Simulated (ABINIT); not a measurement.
# B2O3 (Cmc2_1): G0W0 with ABINIT, start to end, part 3 of 3

Aim: the G0W0 gap of B2O3 (Cmc2_1) on LDA, step by step.

ABINIT 10.8.3; LDA and many-body steps on it, plane waves. Known limits of the many-body steps: not at the basis limit; coarse k mesh.

So far. Step 4 (Empty states on the mesh, 3×3×2 mesh, 148 bands): On this mesh the gap is 8.480 eV. The earlier step found 8.434 eV, so this mesh misses an edge. Step 5 (Screening, 3×3×2 mesh, 140 bands, screening to 106.1 eV): Local fields lower ε∞ by 5 %. On a Γ-centred mesh this coarse the value itself is usually too large, while a short band sum pulls it down.

### Step 6. Self-energy, 3×3×2 mesh, 140 bands, screening to 106.1 eV

The self-energy is evaluated for the states that the input lists, and the levels follow from it, in one-shot runs by the linearised quasiparticle equation.

This step: G0W0 on LDA, plane waves, norm-conserving pseudopotentials.

Input file run.abi:

```
acell 3*1.0 Angstrom
rprim 
  3.908652957500 -2.309224812200 0.000000000000
  3.908652957500 2.309224812200 0.000000000000
  0.000000000000 0.000000000000 4.133428500000
ntypat 2
znucl 5 8
natom 10
typat 1 1 1 1 2 2 2 2 2 2
xred 
  0.324448730000 0.005559930000 0.432205470000
  0.675551270000 0.994440070000 0.932205470000
  0.005559930000 0.324448730000 0.932205470000
  0.994440070000 0.675551270000 0.432205470000
  0.245118930000 0.754881070000 0.499814370000
  0.754881070000 0.245118930000 0.999814370000
  0.660523020000 0.921122190000 0.581586350000
  0.339476980000 0.078877810000 0.081586350000
  0.921122190000 0.660523020000 0.081586350000
  0.078877810000 0.339476980000 0.581586350000
pp_dirpath "pseudos"
pseudos "B.upf, O.upf"
ecut 36
ngkpt 3 3 2
nshiftk 1
shiftk 0 0 0
kptopt 1
chksymbreak 0
istwfk *1
occopt 1
irdwfk 1
optdriver 4
nband 140
gwcalctyp 0
ecutsigx 36
symsigma 1
nkptgw 8
kptgw 
  0.0000000000 0.0000000000 0.0000000000
  0.3333333333 0.0000000000 0.0000000000
  0.3333333333 0.3333333333 0.0000000000
  -0.3333333333 0.3333333333 0.0000000000
  0.0000000000 0.0000000000 0.5000000000
  0.3333333333 0.0000000000 0.5000000000
  0.3333333333 0.3333333333 0.5000000000
  -0.3333333333 0.3333333333 0.5000000000
bdgw 
  7 28
  7 28
  7 28
  7 28
  7 28
  7 28
  7 28
  7 28
ecuteps 3.9
irdscr 1
ppmodel 1
indata_prefix "in"
outdata_prefix "out"
tmpdata_prefix "tmp"
```

Command:

```bash
$ OMP_NUM_THREADS=1 mpirun -n 8 abinit run.abi > log
```

Numbers of over 12 decimals in the logs are rounded to 6 here.

The program printed:

```text
.Version 10.8.3 of ABINIT. v10.8.2 released Aug 2026.

 Symmetries : space group Cm c 2_1 (# 36); Bravais oC (1-face-center ortho.)
[... echo of the input left out ...]
== DATASET  1 ==================================================================
-   mpi_nproc: 8, omp_nthreads: 1 (-1 if OMP is not activated)

--- !DatasetInfo
iteration_state: {dtset: 1, }
dimensions: {natom: 10, nkpt: 8, mband: 140, nsppol: 1, nspinor: 1, nspden: 1, mpw: 5220, }
cutoff_energies: {ecut:  36.0, pawecutdg:  -1.0, }
electrons: {nelect:   4.80000000E+01, charge:   0.00000000E+00, occopt:   1.00000000E+00, tsmear:   1.00000000E-02, }

 SIGMA: Calculation of the GW corrections

 Based on a program developped by R.W. Godby, V. Olevano, G. Onida, and L. Reining.
 Incorporated in ABINIT by V. Olevano, G.-M. Rignanese, and M. Torrent.
.Using double precision arithmetic ; gwpc =  8

[... cell and pseudopotentials left out ...]
--------------------------------------------------------------------------------

 ==== K-mesh for the wavefunctions ====
 Number of points in the irreducible wedge :     8
[... list of points left out ...]
 Together with  4 symmetry operations and time-reversal symmetry
 yields    18 points in the full Brillouin Zone.

 ==== Q-mesh for screening function ====
 Number of points in the irreducible wedge :     8
[... list of points left out ...]
 Together with  4 symmetry operations and time-reversal symmetry
 yields    18 points in the full Brillouin Zone.

 vcoul_init : cutoff-mode = AUXILIARY_FUNCTION
 q-points for optical limit:   1
     1)      0.000010    0.000020    0.000030
 setmesh: FFT mesh size selected  =    54x   54x   48
          total number of points  =       139968

 Number of electrons calculated from density =   48.0000; Expected =   48.0000
 average of density, n =  0.095326
 r_s =    1.3580
 omega_plasma =   29.7825 [eV]

 === KS Band Gaps ===
  >>>> For spin  1
   Minimum direct gap =   8.7260 [eV], located at k-point      :   0.0000  0.0000  0.0000
   Fundamental gap    =   8.4803 [eV], Top of valence bands at :   0.0000  0.0000  0.5000
                                       Bottom of conduction at :   0.0000  0.0000  0.0000
 SIGMA fundamental parameters:
 PLASMON POLE MODEL  1
 number of plane-waves for SigmaX                 5217
 number of plane-waves for SigmaC and W            187
 number of plane-waves for wavefunctions          5217
 number of bands                                   140
 number of independent spin polarizations            1
 number of spinorial components                      1
 number of k-points in IBZ                           8
 number of q-points in IBZ                           8
 number of symmetry operations                       4
 number of k-points in BZ                           18
 number of q-points in BZ                           18
 number of frequencies for dSigma/dE                 9
 frequency step for dSigma/dE [eV]                0.25
 number of omega for Sigma on real axis              0
 max omega for Sigma on real axis  [eV]           0.00
 zcut for avoiding poles [eV]                     0.10

 EPSILON^-1 parameters (SCR file):
 dimension of the eps^-1 matrix on file            187
 dimension of the eps^-1 matrix used               187
 number of plane-waves for wavefunctions          5217
 number of bands                                   140
 number of q-points in IBZ                           8
 number of frequencies                               2
 number of real frequencies                          1
 number of imag frequencies                          1

 matrix elements of self-energy operator (all in [eV])

 Perturbative Calculation

--- !SelfEnergy_ee
iteration_state: {dtset: 1, }
kpoint     : [   0.000,    0.000,    0.000, ]
spin       : 1
KS_gap     :    8.726
QP_gap     :   11.403
Delta_QP_KS:    2.677
data: !SigmaeeData |
     Band     E0 <VxcDFT>   SigX SigC(E0)      Z dSigC/dE  Sig(E)    E-E0       E
        7  -7.106 -16.863 -24.258   5.040   0.807  -0.240 -18.762  -1.899  -9.005
        8  -6.703 -17.540 -25.093   5.056   0.814  -0.229 -19.572  -2.032  -8.735
        9  -6.511 -17.628 -25.010   4.983   0.812  -0.232 -19.577  -1.949  -8.459
       10  -5.077 -17.303 -24.041   4.693   0.817  -0.223 -18.975  -1.672  -6.749
       11  -4.539 -17.250 -23.929   4.642   0.819  -0.220 -18.919  -1.669  -6.209
       12  -3.956 -18.045 -24.276   4.382   0.823  -0.215 -19.567  -1.522  -5.478
       13  -2.942 -18.836 -25.130   4.437   0.829  -0.207 -20.375  -1.539  -4.481
       14  -2.829 -18.237 -24.477   4.416   0.827  -0.210 -19.745  -1.508  -4.337
       15  -1.984 -18.456 -24.694   4.469   0.825  -0.212 -19.916  -1.460  -3.444
       16  -1.237 -18.872 -24.838   4.313   0.828  -0.208 -20.240  -1.368  -2.605
[...]
--- !SelfEnergy_ee
iteration_state: {dtset: 1, }
kpoint     : [   0.333,    0.000,    0.000, ]
spin       : 1
KS_gap     :    9.457
QP_gap     :   12.640
Delta_QP_KS:    3.184
data: !SigmaeeData |
     Band     E0 <VxcDFT>   SigX SigC(E0)      Z dSigC/dE  Sig(E)    E-E0       E
[...]
--- !SelfEnergy_ee
iteration_state: {dtset: 1, }
kpoint     : [   0.333,    0.333,    0.000, ]
spin       : 1
KS_gap     :    9.442
QP_gap     :   12.652
Delta_QP_KS:    3.210
data: !SigmaeeData |
     Band     E0 <VxcDFT>   SigX SigC(E0)      Z dSigC/dE  Sig(E)    E-E0       E
[...]
--- !SelfEnergy_ee
iteration_state: {dtset: 1, }
kpoint     : [  -0.333,    0.333,    0.000, ]
spin       : 1
KS_gap     :    9.062
QP_gap     :   12.369
Delta_QP_KS:    3.307
data: !SigmaeeData |
     Band     E0 <VxcDFT>   SigX SigC(E0)      Z dSigC/dE  Sig(E)    E-E0       E
[...]
--- !SelfEnergy_ee
iteration_state: {dtset: 1, }
kpoint     : [   0.000,    0.000,    0.500, ]
spin       : 1
KS_gap     :    8.902
QP_gap     :   12.070
Delta_QP_KS:    3.167
data: !SigmaeeData |
     Band     E0 <VxcDFT>   SigX SigC(E0)      Z dSigC/dE  Sig(E)    E-E0       E
[...]
--- !SelfEnergy_ee
iteration_state: {dtset: 1, }
kpoint     : [   0.333,    0.000,    0.500, ]
spin       : 1
KS_gap     :    9.382
QP_gap     :   12.603
Delta_QP_KS:    3.221
data: !SigmaeeData |
     Band     E0 <VxcDFT>   SigX SigC(E0)      Z dSigC/dE  Sig(E)    E-E0       E
[...]
--- !SelfEnergy_ee
iteration_state: {dtset: 1, }
kpoint     : [   0.333,    0.333,    0.500, ]
spin       : 1
KS_gap     :    9.386
QP_gap     :   12.617
Delta_QP_KS:    3.231
data: !SigmaeeData |
     Band     E0 <VxcDFT>   SigX SigC(E0)      Z dSigC/dE  Sig(E)    E-E0       E
[...]
--- !SelfEnergy_ee
iteration_state: {dtset: 1, }
kpoint     : [  -0.333,    0.333,    0.500, ]
spin       : 1
KS_gap     :    9.667
QP_gap     :   12.973
Delta_QP_KS:    3.306
data: !SigmaeeData |
     Band     E0 <VxcDFT>   SigX SigC(E0)      Z dSigC/dE  Sig(E)    E-E0       E
[...]
24   2.454 -19.843 -25.754   4.424   0.828  -0.208 -21.073  -1.230   1.224
       25  12.122 -14.177  -7.634  -4.128   0.860  -0.163 -12.102   2.076  14.197
       26  12.122 -14.177  -7.634  -4.128   0.860  -0.163 -12.102   2.076  14.197
       27  12.715 -14.472  -7.881  -4.144   0.857  -0.167 -12.374   2.097  14.812
       28  12.715 -14.472  -7.881  -4.144   0.857  -0.167 -12.374   2.097  14.812

 New Fermi energy :        2.657862E-01 Ha ,    7.232411E+00 eV

 === QP Band Gaps ===
  >>>> For spin  1
   Minimum direct gap =  11.4032 [eV], located at k-point      :   0.0000  0.0000  0.0000
   Fundamental gap    =  11.1824 [eV], Top of valence bands at :   0.0000  0.0000  0.5000
                                       Bottom of conduction at :   0.0000  0.0000  0.0000

== END DATASET(S) ==============================================================
================================================================================

 -outvars: echo values of variables after computation  --------
           etotal      0.0000000000E+00
            nband         140
             nkpt           8
          spgroup          36
 [... the other variables as echoed above ...]

 Calculation completed.
```

The job ended after 96 s (8 MPI ranks of Arm Neoverse V1, shared host; peak memory 4.4 GiB).

This step gave:

```yaml
g0w0_gap_on_the_mesh: 11.18 eV
starting_gap_on_the_mesh: 8.480 eV
k_of_the_valence_top: 0, 0, 0.5
k_of_the_conduction_bottom: 0, 0, 0
z_at_the_valence_top: 0.827
z_at_the_conduction_bottom: 0.868
least_direct_g0w0_gap_on_the_computed_points: 11.40 eV
```

The gap on the mesh goes from 8.48 eV to 11.18 eV, a correction of +2.70 eV. The start differs from the 8.43 eV found before because the two sample other k points.

Limits: finite bands, cutoff and mesh; coarse k mesh. v1 is the top filled band, c1 the lowest empty one. The levels before and after the correction (eV, zero at the valence-band top of each column):

|  | conduction bottom | valence top |
| --- | --- | --- |
| Kohn-Sham | 8.48 | 0.00 |
| G0W0 | 11.18 | 0.00 |

|  | level | energy (eV) |
| --- | --- | --- |
| Kohn-Sham | Γ v3 | -0.613 |
| Kohn-Sham | Γ v2 | -0.273 |
| Kohn-Sham | Γ v1 | -0.246 |
| Kohn-Sham | Γ c1 | 8.480 |
| Kohn-Sham | Γ c2 | 9.007 |
| Kohn-Sham | Γ c3 | 9.541 |
| Kohn-Sham | (0 0 0.5) v3 | -0.794 |
| Kohn-Sham | (0 0 0.5) v2-v1 | 0.000 |
| Kohn-Sham | (0 0 0.5) c1-c2 | 8.902 |
| Kohn-Sham | (0 0 0.5) c3 | 10.530 |
| G0W0 | Γ v3 | -0.564 |
| G0W0 | Γ v2 | -0.341 |
| G0W0 | Γ v1 | -0.221 |
| G0W0 | Γ c1 | 11.183 |
| G0W0 | Γ c2 | 12.285 |
| G0W0 | Γ c3 | 12.732 |
| G0W0 | (0 0 0.5) v3 | -0.808 |
| G0W0 | (0 0 0.5) v2-v1 | 0.000 |
| G0W0 | (0 0 0.5) c1-c2 | 12.070 |
| G0W0 | (0 0 0.5) c3 | 13.791 |

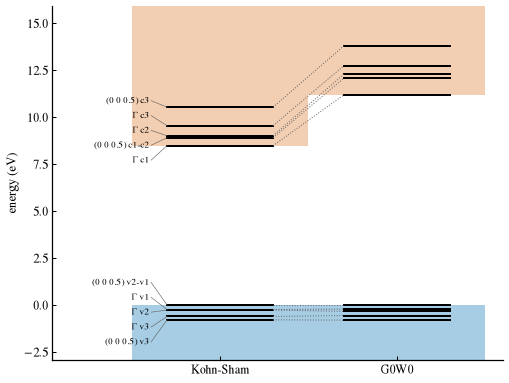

Levels before and after the correction. Shaded: valence and conduction bands.

### Step 7. Where the time went

Times are wall times on 8 MPI ranks of Arm Neoverse V1, shared host, good to a factor of about two.

| step | time | share | memory (GiB) |
| --- | --- | --- | --- |
| ground state | 54 s | 17 % | 0.75 |
| bands along the symmetry lines | 24 s | 8 % | 0.66 |
| empty states on the mesh | 1.7 min | 33 % | 12 |
| screening | 38 s | 12 % | 2.4 |
| self-energy | 96 s | 30 % | 4.4 |

### Step 8. What came out

* LDA gap: 8.43 eV, indirect
* G0W0 gap on the mesh: 11.18 eV
* G0W0 gap over the zone (rigid shift): 11.14 eV
* GW settings: 3×3×2 mesh, 140 bands, screening to 106.1 eV, Godby-Needs plasmon pole
* known limits: not at the basis limit; coarse k mesh

What this shows: G0W0 moves the gap on the mesh from 8.48 eV to 11.18 eV (+2.70 eV), with Z of 0.83 and 0.87 at the edges. The mesh misses the band edges by 0.05 eV in all; a rigid shift gives 11.14 eV for the zone. Local fields lower the RPA ε∞ on this mesh from 3.10 to 2.95; a Γ-centred mesh this coarse tends to raise both, most where the direct gap is narrow, while a short band sum lowers them. Bands and cutoff are finite, so the gap is not at the basis limit. The miss can reach some tenths of an eV and take either sign; the mesh is an error of its own. The 3×3×2 mesh is coarse for this cell, which bears on the long-range parts of exchange and screening.

[Paths, hosts, dates, memory and timing lines, banners, echoed tables and standing remarks are left out of the program output.]

[Logs are printed without paths, hosts, clocks, repeated set-up lines and the standing remarks that a program may print on its own settings, such as how far it seeks lower states.]

[Runs of the session that timed out or met a known fault of the program may be left out.]

[Hosts, paths, dates, database ids (printed as entryN), source tags and the programs' standing remarks are cut or masked in the printed files.]

[G0W0 gaps are taken among the corrected bands and points alone; a level outside them can change the order at an edge.]

[Where the unnamed code stands beside ABINIT at settings called matched, ABINIT's density can come from a denser mesh and the files from another edition; pairs whose starting gaps differed by over 0.03 eV were left out, so agreement reads better than it is.]
